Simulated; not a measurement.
## YF3 (Pnma): Y_i (4-fold void), q = +1

Wanted: the geometry of Y_i (4-fold void) at charge +1 in YF3 (Pnma), and the states that it brings. We take a cell of 64 host atoms with 1 Y put in.

Calculated with an electronic-structure code; plane-wave PAW DFT, PBEsol; relaxation and single points of a defect supercell at fixed charge in a uniform background.

## (1) The starting structure

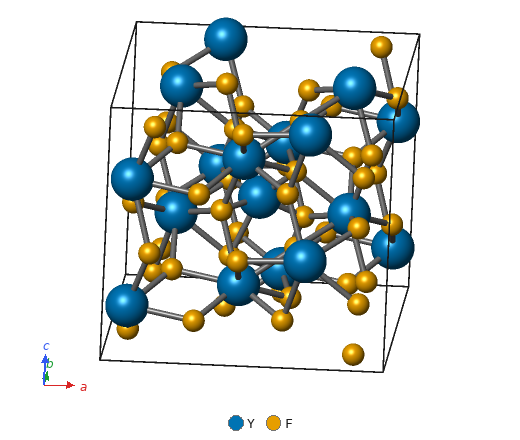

Start, viewed slightly off an axis; yttrium blue, fluorine orange. Bonds to atoms that aren't drawn are left out.

The cell holds 65 atoms: 17 Y and 48 F. Its edges and angles: a = 9.320 Å, b = 9.320 Å, c = 8.738 Å, α = 90.0°, β = 90.0°, γ = 85.6°. It derives from YF3 (space group Pnma). Nearest the centre at fractional (0.485, 0.534, 0.053): Y65 at 0.00 Å, F26 at 1.83 Å, F13 at 1.84 Å, F19 at 1.84 Å, F54 at 1.86 Å, Y4 at 2.21 Å, F47 at 2.30 Å, F15 at 2.44 Å. The cell carries charge +1.

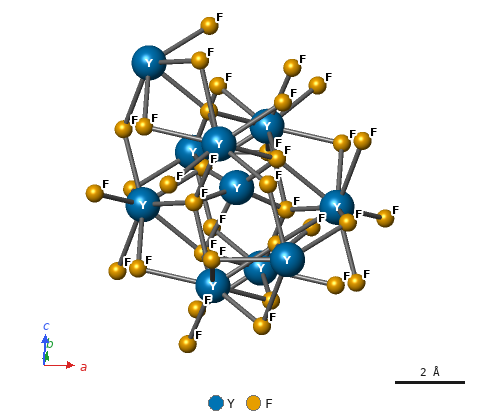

The atoms within 5 Å of the centre.

As a file:

```xyz
65
Lattice="6.3310 6.8394 0.0000 -6.3310 6.8394 0.0000 0.0000 0.0000 8.7381" Properties=species:S:1:pos:R:3 pbc="T T T"
Y    -2.3368    5.1295    4.1010
Y     3.9943    5.1295    4.1010
Y    -0.8287    1.7098    1.9165
Y    -0.8287    8.5492    1.9165
Y     0.8287    5.1295    2.4525
Y     0.8287   11.9689    2.4525
Y    -3.9943    8.5492    0.2680
Y     2.3368    8.5492    0.2680
F     1.0450    2.9878    1.6515
F     1.0450    9.8272    1.6515
F     2.1205    3.8515    3.8360
F     2.1205   10.6909    3.8360
F    -2.1205    7.2712    0.5330
F     4.2105    7.2712    0.5330
F    -1.0450    6.4075    2.7175
F     5.2860    6.4075    2.7175
F    -3.0192    8.5492    2.5753
F     3.3118    8.5492    2.5753
F    -0.1463    5.1295    0.3908
F    -0.1463   11.9689    0.3908
F     0.1463    1.7098    3.9782
F     0.1463    8.5492    3.9782
F    -3.3118    5.1295    1.7937
F     3.0192    5.1295    1.7937
F    -5.2860    7.2712    1.6515
F     1.0450    7.2712    1.6515
F    -4.2105    6.4075    3.8360
F     2.1205    6.4075    3.8360
F    -2.1205    2.9878    0.5330
F    -2.1205    9.8272    0.5330
F    -1.0450    3.8515    2.7175
F    -1.0450   10.6909    2.7175
Y    -2.3368    5.1295    8.4700
Y     3.9943    5.1295    8.4700
Y    -0.8287    1.7098    6.2855
Y    -0.8287    8.5492    6.2855
Y     0.8287    5.1295    6.8216
Y     0.8287   11.9689    6.8216
Y    -3.9943    8.5492    4.6370
Y     2.3368    8.5492    4.6370
F     1.0450    2.9878    6.0206
F     1.0450    9.8272    6.0206
F     2.1205    3.8515    8.2051
F     2.1205   10.6909    8.2051
F    -2.1205    7.2712    4.9020
F     4.2105    7.2712    4.9020
F    -1.0450    6.4075    7.0865
F     5.2860    6.4075    7.0865
F    -3.0192    8.5492    6.9444
F     3.3118    8.5492    6.9444
F    -0.1463    5.1295    4.7598
F    -0.1463   11.9689    4.7598
F     0.1463    1.7098    8.3472
F     0.1463    8.5492    8.3472
F    -3.3118    5.1295    6.1627
F     3.0192    5.1295    6.1627
F    -5.2860    7.2712    6.0206
F     1.0450    7.2712    6.0206
F    -4.2105    6.4075    8.2051
F     2.1205    6.4075    8.2051
F    -2.1205    2.9878    4.9020
F    -2.1205    9.8272    4.9020
F    -1.0450    3.8515    7.0865
F    -1.0450   10.6909    7.0865
Y    -0.3106    6.9645    0.4591
```

The host's dielectric constants go in as inputs: (2.82, 2.74, 2.68) for the electrons alone, (10.04, 9.91, 15.72) with the ions, from a response run on this crystal (DFPT, PBEsol) at that run's own cell.

The cell's shortest repeat is 8.7 Å.

The total moment is held at 2 μB.

## (2) Geometry, PBEsol

Each atom starts 0.05 Å or so off its site in a random direction. Forces are taken at one point at (¼, ¼, ¼). The cell holds 1 electron fewer than the neutral one, with a uniform background that keeps it neutral on the whole. The moment is locked at 2 μB to get this spin state; other moments, where tried, are runs of their own.

File qp1_M2.relax/input.yaml:

```yaml
crystal:
  lattice:
    - [6.33103595, 6.83936158, 0.0]
    - [-6.33103595, 6.83936158, 0.0]
    - [0.0, 0.0, 4.36903083]
  atoms:
    - { symbol: "Y", position: [0.19045052, 0.55954948, 0.93865484] }
    - { symbol: "Y", position: [0.69045052, 0.05954948, 0.93865484] }
    - { symbol: "Y", position: [0.05954948, 0.19045052, 0.43865484] }
    - { symbol: "Y", position: [0.55954948, 0.69045052, 0.43865484] }
    - { symbol: "Y", position: [0.44045052, 0.30954948, 0.56134516] }
    - { symbol: "Y", position: [0.94045052, 0.80954948, 0.56134516] }
    - { symbol: "Y", position: [0.30954948, 0.94045052, 0.06134516] }
    - { symbol: "Y", position: [0.80954948, 0.44045052, 0.06134516] }
    - { symbol: F, position: [0.30095837, 0.13589913, 0.3780092] }
    - { symbol: F, position: [0.80095837, 0.63589913, 0.3780092] }
    - { symbol: F, position: [0.44904163, 0.11410087, 0.8780092] }
    - { symbol: F, position: [0.94904163, 0.61410087, 0.8780092] }
    - { symbol: F, position: [0.36410087, 0.69904163, 0.1219908] }
    - { symbol: F, position: [0.86410087, 0.19904163, 0.1219908] }
    - { symbol: F, position: [0.38589913, 0.55095837, 0.6219908] }
    - { symbol: F, position: [0.88589913, 0.05095837, 0.6219908] }
    - { symbol: F, position: [0.38655222, 0.86344778, 0.58945129] }
    - { symbol: F, position: [0.88655222, 0.36344778, 0.58945129] }
    - { symbol: F, position: [0.36344778, 0.38655222, 0.08945129] }
    - { symbol: F, position: [0.86344778, 0.88655222, 0.08945129] }
    - { symbol: F, position: [0.13655222, 0.11344778, 0.91054871] }
    - { symbol: F, position: [0.63655222, 0.61344778, 0.91054871] }
    - { symbol: F, position: [0.11344778, 0.63655222, 0.41054871] }
    - { symbol: F, position: [0.61344778, 0.13655222, 0.41054871] }
    - { symbol: F, position: [0.11410087, 0.94904163, 0.3780092] }
    - { symbol: F, position: [0.61410087, 0.44904163, 0.3780092] }
    - { symbol: F, position: [0.13589913, 0.80095837, 0.8780092] }
    - { symbol: F, position: [0.63589913, 0.30095837, 0.8780092] }
    - { symbol: F, position: [0.05095837, 0.38589913, 0.1219908] }
    - { symbol: F, position: [0.55095837, 0.88589913, 0.1219908] }
    - { symbol: F, position: [0.19904163, 0.36410087, 0.6219908] }
    - { symbol: F, position: [0.69904163, 0.86410087, 0.6219908] }
  supercell: [1, 1, 2]
  defects:
    - { interstitial: { symbol: "Y", position: [0.484622, 0.533681, 0.052539] } }
total_charge: 1
basis:
  ecutwfc: 420
  xc_grid: 2
hamiltonian:
  xc: pbesol
kpoints:
  mp_grid: { grid: [1, 1, 1], shift: [0.25, 0.25, 0.25] }
magnetization:
  spin_polarized: true
  initial_magnetization: 2
  spin_locking: { lock_magnetization: hard }
scf:
  occupations: { method: fixed }
  max_iter: 60
output:
  forces: true
  charged_corrections: { epsilon: [2.82, 2.74, 2.68], static_epsilon: [10.04, 9.91, 15.72] }
relax:
  f_tol: 0.02
  max_steps: 80
  random_displacement: { amplitude: 0.05, seed: 9110 }
checkpoint:
  write: "../qp1_M2.relax.run"
  compress: false
  write_wavefunctions: true
  write_every: 100000
```

Command:

```sh
dft run input.yaml --threads 4 --pin off --max-ram 7536MiB --backend cpu --events-out ev --progress --plain --runs-dir out
```

Numbers of over 12 decimals in the logs are rounded to 6 here.

What it wrote:

```text
[... repeated set-up lines and file paths are left out, and long positions are rounded to six places ...]
Engine: dft, aarch64-unknown-linux-gnu
Pseudopotentials: kind: paw
Pseudopotential: Y, paw, valence charge 11, recommended cutoff 420 eV (normal), Y.paw
Pseudopotential: F, paw, valence charge 7, recommended cutoff 420 eV (normal), F.paw
Functional definition: PBEsol
  exchange = pbesol_x
  correlation = pbesol_c
Crystal: 65 atoms, lattice volume = 756.720 Å³
Basis set: ecut = 420 eV, 14795 PW (Γ), exchange–correlation on 128×128×120 points (8 copies of the dense FFT grid, shifted against one another)
Bands: 327, of which v1, the nominal top of the filled ones, is band 261 counted from 1 (260 counted from 0)
Symmetry: 1 space group operations
k-points: 1
Non-local potential: Y, projectors of the file, l = 0: 3, l = 1: 2, l = 2: 2, l = 3: 1
Non-local potential: F, projectors of the file, l = 0: 2, l = 1: 2, l = 2: 1
PAW form: soft (Blöchl's): semilocal exchange-correlation on the pseudo side does not see the compensation charge
PAW frozen core: Y, regenerated for the run's functional, and the local potential with it (the file was generated under x = pbe(κ = 0.804, μ = 0.219515), c = pbe(β = 0.066725))
PAW frozen core: F, regenerated for the run's functional, and the local potential with it (the file was generated under x = pbe(κ = 0.804, μ = 0.219515), c = pbe(β = 0.066725))
PAW one-centre angular grid: Y, 590 points (default); XC on 64 Gauss nodes
PAW one-centre angular grid: F, 110 points (default); XC on 64 Gauss nodes
Initial density: superposition of atomic densities (chi_scale 0.1, normalization cell, long waves kept (reshape's long-wave potential 0.58 eV rms))
Starting moments: Σ|m| = 2 μB on 65 of 65 sites
Initial wavefunctions: pseudopotential atomic-orbital guess
Functional: x = pbesol(κ = 0.804, μ = 0.123457), c = pbesol(β = 0.046)
SCF iter   1: F=—  HF=-103108.068181 eV  |F-HF|=—  |Δ(HF+E_count)|=         —  Δρ=7.03e-2 (↑6.48e-2 ↓7.03e-2)  dr2=2.30e2  dr2_m=7.74e-1  M=2.000 μB ∫|m|=2.127 μB  β_m=0.30  ethr=3.10e-3  ⟨swp⟩=5.0  Hψ=2182  notcnv=0  defer=126
preconditioner: auto → Resta (q_TF=auto, 2.565 Å⁻¹)  ε∞=4.5  [insulator: Δε(μ)=0.046 eV  Ē_g=15.812 eV  n_scr=218 (ndim 8)  ℏωp=29.6 eV  f_vac=0.000  ε∞_Penn≈4.5]
spin=Collinear: Resta preconditioning applied to the charge; magnetization (m = ρ↑ − ρ↓) channel mixes plain (no charge-response kernel on spin).
SCF iter   2: F=—  HF=-103074.565481 eV  |F-HF|=—  |Δ(HF+E_count)|=    3.35e1  Δρ=2.61e-2 (↑2.61e-2 ↓2.32e-2)  dr2=2.94e1  dr2_m=4.58e-1  M=2.000 μB ∫|m|=2.175 μB  β_m=0.36  ethr=3.10e-3  ⟨swp⟩=3.0  Hψ=1239  notcnv=0  defer=126
SCF iter   3: F=—  HF=-103068.277356 eV  |F-HF|=—  |Δ(HF+E_count)|=    6.29e0  Δρ=1.37e-2 (↑1.37e-2 ↓1.22e-2)  dr2=9.15e0  dr2_m=1.13e-1  M=2.000 μB ∫|m|=2.102 μB  β_m=0.51  ethr=3.10e-3  ⟨swp⟩=3.0  Hψ=997  notcnv=0  defer=127
SCF iter   4: F=—  HF=-103065.685218 eV  |F-HF|=—  |Δ(HF+E_count)|=    2.59e0  Δρ=4.94e-3 (↑4.94e-3 ↓4.46e-3)  dr2=8.68e-1  dr2_m=8.35e-3  M=2.000 μB ∫|m|=2.039 μB  β_m=0.55  ethr=1.75e-3  ⟨swp⟩=3.0  Hψ=1241  notcnv=0  defer=126
SCF iter   5: F=—  HF=-103065.568449 eV  |F-HF|=—  |Δ(HF+E_count)|=   1.17e-1  Δρ=2.49e-3 (↑2.49e-3 ↓2.25e-3)  dr2=1.49e-1  dr2_m=3.45e-3  M=2.000 μB ∫|m|=2.031 μB  β_m=0.74  ethr=1.66e-4  ⟨swp⟩=3.0  Hψ=1110  notcnv=0  defer=128
SCF iter   6: F=—  HF=-103065.593316 eV  |F-HF|=—  |Δ(HF+E_count)|=   2.49e-2  Δρ=6.50e-4 (↑6.50e-4 ↓5.46e-4)  dr2=1.12e-2  dr2_m=2.70e-4  M=2.000 μB ∫|m|=2.031 μB  β_m=0.76  ethr=2.85e-5  ⟨swp⟩=4.0  Hψ=1035  notcnv=0  defer=128
SCF iter   7: F=—  HF=-103065.598091 eV  |F-HF|=—  |Δ(HF+E_count)|=   4.77e-3  Δρ=2.93e-4 (↑2.93e-4 ↓2.64e-4)  dr2=1.86e-3  dr2_m=4.50e-5  M=2.000 μB ∫|m|=2.031 μB  β_m=0.85  ethr=2.14e-6  ⟨swp⟩=3.0  Hψ=1033  notcnv=0  defer=128
SCF iter   8: F=—  HF=-103065.600860 eV  |F-HF|=—  |Δ(HF+E_count)|=   2.77e-3  Δρ=1.61e-4 (↑1.61e-4 ↓1.58e-4)  dr2=4.54e-4  dr2_m=1.02e-6  M=2.000 μB ∫|m|=2.030 μB  β_m=0.76  ethr=3.57e-7  ⟨swp⟩=2.0  Hψ=1146  notcnv=0  defer=128
SCF iter   9: F=—  HF=-103065.600881 eV  |F-HF|=—  |Δ(HF+E_count)|=   2.06e-5  Δρ=3.38e-5 (↑3.38e-5 ↓3.23e-5)  dr2=2.67e-5  dr2_m=8.73e-7  M=2.000 μB ∫|m|=2.030 μB  β_m=0.82  ethr=8.69e-8  ⟨swp⟩=2.0  Hψ=1023  notcnv=0  defer=128
SCF iter  10: F=-103065.600903 eV  HF=-103065.600901 eV  |F-HF|=1.85e-6  |Δ(HF+E_count)|=   1.98e-5  Δρ=1.16e-5 (↑1.16e-5 ↓1.09e-5)  dr2=3.41e-6  dr2_m=6.23e-8  M=2.000 μB ∫|m|=2.030 μB  ethr=1.92e-9  ⟨swp⟩=3.5  Hψ=1705  notcnv=0
SCF 1 converged in 10 iterations: F = -103065.600903 eV  dr2 = 3.41e-6
  greatest PAW one-centre occupation: 0.994 electrons in one spin orbital (limit 2), on the Y atom at site 64 (counted from 0), in its partial waves of l = 0
relax step   1: F+E_penalty+E_count = -103065.60090252 eV  Δ(F+E_penalty+E_count) = +0.000e0 eV  max|allowed force component| = 8.457e0 eV/Å  Δτ_max = 0.0000 Å  (10 SCF iters, dr2 threshold 1.00e-5 eV, accepted)
[... the SCF cycles and remarks between the steps are left out from here to the last step ...]
relax step   2: F+E_penalty+E_count = -103072.16318388 eV  Δ(F+E_penalty+E_count) = -6.562e0 eV  max|allowed force component| = 4.010e0 eV/Å  Δτ_max = 0.1950 Å  (7 SCF iters, dr2 threshold 1.00e-4 eV, accepted)
relax step   3: F+E_penalty+E_count = -103074.70340146 eV  Δ(F+E_penalty+E_count) = -2.540e0 eV  max|allowed force component| = 7.692e-1 eV/Å  Δτ_max = 0.1915 Å  (7 SCF iters, dr2 threshold 1.00e-4 eV, accepted)
relax step   4: F+E_penalty+E_count = -103075.31463524 eV  Δ(F+E_penalty+E_count) = -6.112e-1 eV  max|allowed force component| = 2.195e-1 eV/Å  Δτ_max = 0.2000 Å  (6 SCF iters, dr2 threshold 3.70e-5 eV, accepted)
relax step   5: F+E_penalty+E_count = -103075.40366051 eV  Δ(F+E_penalty+E_count) = -8.903e-2 eV  max|allowed force component| = 1.907e-1 eV/Å  Δτ_max = 0.2000 Å  (7 SCF iters, dr2 threshold 3.01e-6 eV, accepted)
relax step   6: F+E_penalty+E_count = -103075.42581832 eV  Δ(F+E_penalty+E_count) = -2.216e-2 eV  max|allowed force component| = 1.393e-1 eV/Å  Δτ_max = 0.1343 Å  (7 SCF iters, dr2 threshold 2.96e-6 eV, accepted)
relax step   7: F+E_penalty+E_count = -103075.43348694 eV  Δ(F+E_penalty+E_count) = -7.669e-3 eV  max|allowed force component| = 6.909e-2 eV/Å  Δτ_max = 0.0939 Å  (6 SCF iters, dr2 threshold 1.04e-5 eV, accepted)
relax step   8: F+E_penalty+E_count = -103075.43559257 eV  Δ(F+E_penalty+E_count) = -2.106e-3 eV  max|allowed force component| = 3.713e-2 eV/Å  Δτ_max = 0.0332 Å  (6 SCF iters, dr2 threshold 1.17e-6 eV, accepted)
relax step   9: F+E_penalty+E_count = -103075.43618843 eV  Δ(F+E_penalty+E_count) = -5.959e-4 eV  max|allowed force component| = 2.863e-2 eV/Å  Δτ_max = 0.0216 Å  (6 SCF iters, accepted)
SCF iter   1: F=—  HF=-103075.435303 eV  |F-HF|=—  |Δ(HF+E_count)|=         —  Δρ=2.82e-4 (↑2.82e-4 ↓2.44e-4)  dr2=1.07e-3  dr2_m=3.46e-5  M=2.000 μB ∫|m|=2.037 μB  β_m=0.30  ethr=1.92e-6  ⟨swp⟩=5.0  Hψ=1355  notcnv=0  defer=128
SCF iter   2: F=—  HF=-103075.435164 eV  |F-HF|=—  |Δ(HF+E_count)|=   1.39e-4  Δρ=1.90e-4 (↑1.90e-4 ↓1.65e-4)  dr2=4.74e-4  dr2_m=1.61e-5  M=2.000 μB ∫|m|=2.037 μB  β_m=0.59  ethr=2.06e-7  ⟨swp⟩=2.0  Hψ=703  notcnv=0  defer=127
SCF iter   3: F=—  HF=-103075.435071 eV  |F-HF|=—  |Δ(HF+E_count)|=   9.26e-5  Δρ=2.70e-5 (↑2.70e-5 ↓2.66e-5)  dr2=1.27e-5  dr2_m=3.22e-7  M=2.000 μB ∫|m|=2.037 μB  β_m=0.62  ethr=9.08e-8  ⟨swp⟩=2.0  Hψ=986  notcnv=0  defer=123
SCF iter   4: F=—  HF=-103075.436439 eV  |F-HF|=—  |Δ(HF+E_count)|=   1.37e-3  Δρ=1.14e-5 (↑1.14e-5 ↓1.02e-5)  dr2=2.13e-6  dr2_m=4.63e-8  M=2.000 μB ∫|m|=2.037 μB  β_m=0.69  ethr=2.43e-9  ⟨swp⟩=2.5  Hψ=1022  notcnv=0  defer=123
SCF iter   5: F=—  HF=-103075.436439 eV  |F-HF|=—  |Δ(HF+E_count)|=   8.98e-8  Δρ=2.38e-6 (↑2.38e-6 ↓2.20e-6)  dr2=1.04e-7  dr2_m=2.44e-9  M=2.000 μB ∫|m|=2.037 μB  β_m=0.83  ethr=4.09e-10  ⟨swp⟩=2.0  Hψ=1018  notcnv=0  defer=123
SCF iter   6: F=-103075.436439 eV  HF=-103075.436439 eV  |F-HF|=6.11e-9  |Δ(HF+E_count)|=   3.84e-8  Δρ=1.00e-6 (↑9.92e-7 ↓1.00e-6)  dr2=1.78e-8  dr2_m=1.32e-10  M=2.000 μB ∫|m|=2.037 μB  ethr=1.92e-11  ⟨swp⟩=3.5  Hψ=1482  notcnv=0
SCF 10 converged in 6 iterations: F = -103075.436439 eV  dr2 = 1.78e-8
relax step  10: F+E_penalty+E_count = -103075.43643886 eV  Δ(F+E_penalty+E_count) = -2.504e-4 eV  max|allowed force component| = 1.173e-2 eV/Å  Δτ_max = 0.0126 Å  (6 SCF iters, accepted)
NSCF: frozen V_eff on 1 k-points
the band table was solved once a step of the walk had ended and its energy, with any forces and stress, was formed, with the checks that follow a solve (2773 applications of the Hamiltonian). They found nothing against the state; [...]
SCF converged after 6 iterations
Stability checked in part: among states of this total moment the steps that led to this state did not find it unstable. No probe was made; neither looks for a lower state of another moment (fixed_total_moment; see scf.lower_state_search)
Magnetization: 2.0000 μB (262.0000 up, 260.0000 down)
Absolute magnetization: 2.0432 μB (∫|ρ↑−ρ↓|, with the PAW one-centre terms)
Spin contamination: 0.0026 ħ² per cell (⟨S²⟩ above its minimum at these occupations)
Per-site moments (μB) at R_I (Å): [(0.000982179, 0.921117), (0.000589775, 0.918109), (0.000512574, 0.926167), [... 62 left out ...]
Free energy (F): -103075.436439 eV
Harris-Foulkes:  -103075.436439 eV  (|F-HF|=6.11e-9)
Internal energy: -103075.436439 eV  (E = F + TS)
E sigma→0 (E₀):  -103075.436439 eV
Fermi energy:    12.427595 (↑ 12.427595, ↓ 6.121618) eV
--- Per-component energies (eV) ---
  E_band       = -2406.467185
  E_kinetic    = 15131.570689
  E_local      = -32626.182995  (includes V_loc(G=0)·N_el)
  E_nonlocal   = 4410.322940
  E_hartree    = 11526.384127
  E_xc         = -6727.030000
  E_vxc        = -8282.409408  (∫ρ·V_xc dr)
  E_paw        = -56448.580572  (= ΣΔE_a)
  E_vpaw       = -4092.636295  (= ΣTr[D̂ρ^β])
  E_aug_tail   = 0.098199  (compensation charges beyond the density's cutoff)
  E_ewald      = -38346.585210
  E_core_change = 4.566384  (= ΣΔE_core)
  E_smearing   = -0.000000  (= −TS)
  E_closure    = -0.000000  (closes the sum)
  E_deformation_potential = 17.644342  (in the stress; not in F)
  Σ components = -103075.436439   (vs F -103075.436439, Δ=0.00e0)
--- Forces (eV/Å), atoms counted from 1 ---
  atom   1  Y     -0.00140455    -0.00003795    -0.00283172
  atom   2  Y      0.00201909     0.00385756    -0.00083575
  [... 1 atom left out ...]
  atom   4  Y     -0.00250976     0.00405919    -0.00156700
  [... 8 atoms left out ...]
  atom  13  F      0.00536014    -0.00094127    -0.00103332
  [... 1 atom left out ...]
  atom  15  F      0.00166512    -0.00068183    -0.00109494
  [... 3 atoms left out ...]
  atom  19  F      0.00465391     0.00510912     0.00215875
  [... 6 atoms left out ...]
  atom  26  F      0.00147245    -0.01173115     0.00041083
  [... 6 atoms left out ...]
  atom  33  Y      0.00265649     0.00096724     0.00337414
  [... 13 atoms left out ...]
  atom  47  F      0.00111991    -0.00222085     0.00069269
  [... 6 atoms left out ...]
  atom  54  F      0.00083888     0.00065009     0.00136242
  [... 5 atoms left out ...]
  atom  60  F     -0.00268615    -0.00071037     0.00038437
  [... 4 atoms left out ...]
  atom  65  Y     -0.00871329    -0.00313432    -0.00668091
  max |Σ_I F_I| component: 2.17e-5 eV/Å
--- Charged-cell corrections in eV (Makov–Payne, q = +1.000 e, ε = [10.040, 9.910, 15.720]) ---
  F (periodic)     = -103075.436439  (uncorrected; the corrections below are reported, never added to it)
  E_corr1          = +0.187644  (monopole, q²α_M/2ε̄L, of the cell on which ε is isotropic)
  F Makov-Payne    = -103075.248795  (F + E_corr1; no measured alignment; for a localised charge, not one spread in a band: unchecked)
  no potential alignment in this run, which stands beside a crystal: run the host's input off dft write-host-input, and read the two finished runs by dft place-levels (neither reads a slab, a wire or a sheet, whose cell leaves a vacuum)
--- Band table (eV) ---
  k-point 0 ↑: bands = ["-32.4733", "-32.4408", "-32.3932", "-32.3664", [... 319 left out ...] "16.1756", "16.2150", "16.2251", "16.2767"]
  k-point 0 ↓: bands = ["-32.4399", "-32.4082", "-32.3878", "-32.3641", [... 319 left out ...] "16.2072", "16.2454", "16.2754", "16.3100"]
--- Relaxed structure (10 steps of the walk, 10 accepted, 0 SCFs on fresh bases) ---
  F+E_penalty+E_count = -103075.43643886 eV   max|allowed force component| = 1.173e-2 eV/Å
  atoms:
    - { symbol: Y, position: [0.185085, 0.561415, 0.461336] }
    - { symbol: Y, position: [0.701889, 0.060942, 0.472722] }
    [... 1 atom left out ...]
    - { symbol: Y, position: [0.549043, 0.727330, 0.270370] }
    [... 8 atoms left out ...]
    - { symbol: F, position: [0.364240, 0.715605, 0.067852] }
    [... 1 atom left out ...]
    - { symbol: F, position: [0.394341, 0.543167, 0.290496] }
    [... 3 atoms left out ...]
    - { symbol: F, position: [0.330777, 0.361474, 0.074368] }
    [... 6 atoms left out ...]
    - { symbol: F, position: [0.625161, 0.403472, 0.208612] }
    [... 6 atoms left out ...]
    - { symbol: Y, position: [0.176954, 0.555336, 0.953762] }
    [... 13 atoms left out ...]
    - { symbol: F, position: [0.381353, 0.573630, 0.800270] }
    [... 6 atoms left out ...]
    - { symbol: F, position: [0.668235, 0.620095, 0.918740] }
    [... 5 atoms left out ...]
    - { symbol: F, position: [0.631707, 0.305841, 0.936897] }
    [... 4 atoms left out ...]
    - { symbol: Y, position: [0.493750, 0.509468, 0.021472] }
```

Wall time 7.2 min (4 threads of Arm Neoverse N1, shared host); peak memory 2.9 GiB; 28 min of CPU time.

[end of part 1 of 2]

[Logs are printed without paths, hosts, clocks, repeated set-up lines and the standing remarks that a program may print on its own settings, such as how far it seeks lower states.]

[Hosts, paths, dates, database ids (printed as entryN), source tags and the programs' standing remarks are cut or masked in the printed files.]

[A defect's name tells the site on which it was built; relaxed atoms can leave that site.]

[For some hosts the program warned that the k-mesh of the response run may be too coarse for force constants and the static dielectric constant; such warnings are not shown here.]
